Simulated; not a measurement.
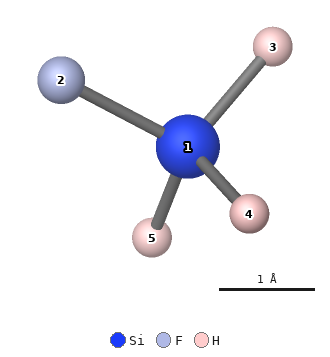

*The input geometry (ball-and-stick view, seen at a tilt; atoms are numbered from 1 in the order of the input).*

## SiH3F: single-point calculation

SiH3F, computed with RKS r2SCAN-D4/def2-TZVPP.

The geometry comes from this level: PBE0-D4/def2-TZVP.

What the program printed:
```
Functional definition: r2SCAN
  name "r2SCAN"
  cite "Furness, Kaplan, Ning, Perdew & Sun, J. Phys. Chem. Lett. 11, 8208 (2020) doi:10.1021/acs.jpclett.0c02405"
  cite "Furness, Kaplan, Ning, Perdew & Sun, J. Phys. Chem. Lett. 11, 9248 (2020) doi:10.1021/acs.jpclett.0c03077"
  parent r2scan
  parameter k0 = 0.174
  parameter k1 = 0.065
  parameter a1 = 4.9479
  exchange = r2scan_x(k0 = k0, k1 = k1, a1 = a1)
  correlation = r2scan_c
621 factors; their error is unknown
mean field evaluation 1: about -10642.8599 eV, gradient 3.2e1 eV
mean field evaluation 2: about -10640.1131 eV, gradient 5.6e1 eV
mean field evaluation 4: about -10644.3357 eV, gradient 8.1e-1 eV
mean field evaluation 8: about -10644.3185 eV, gradient 1.3e-1 eV
mean field evaluation 16: about -10644.3185 eV, gradient 8.6e-6 eV
mean field -10644.31847088 eV, -391.1714888267 hartree, gradient 8.6e-6 eV, S^2 0.000000; 0 other end points of the search recorded, 0 dependent functions left out
reference -10644.31848057 eV, -391.1714891828 hartree; 13, 13 occupied and 102, 102 virtual orbitals, 621 factors
Total energy: -10644.32899928 eV, -391.1718757382 hartree
```

This output came from the following input.

Input:
```yaml
crystal:
  periodic: [false, false, false]
  atoms:
    - {symbol: Si, position_ang: [-0.738765, 0.360361, -1.140714]}
    - {symbol: F, position_ang: [0.838118, 0.623325, -1.078304]}
    - {symbol: H, position_ang: [-0.965708, -1.103224, -1.185802]}
    - {symbol: H, position_ang: [-1.357276, 0.946439, 0.071546]}
    - {symbol: H, position_ang: [-1.271229, 1.008080, -2.362414]}
basis:
  gaussian: {orbitals: def2-TZVPP}
hamiltonian: {xc: r2scan, dispersion: d4}
```

Launch command:
```bash
dft run in.yaml --threads 4 --pin off --events-out ev --progress --plain --max-ram 9574MiB
```

Results in brief:

```tsv
quantity	value
outcome	converged
total energy	−10644.3290 eV
mean-field energy	−10644.3185 eV
dispersion energy	−0.0105 eV
SCF solution under orbital rotations	stable
hardware	4 threads of AMD EPYC, 180 GiB of memory available, shared host
wall time	1.9 s (CPU time 5.1 s)
peak memory	0.45 GiB
```
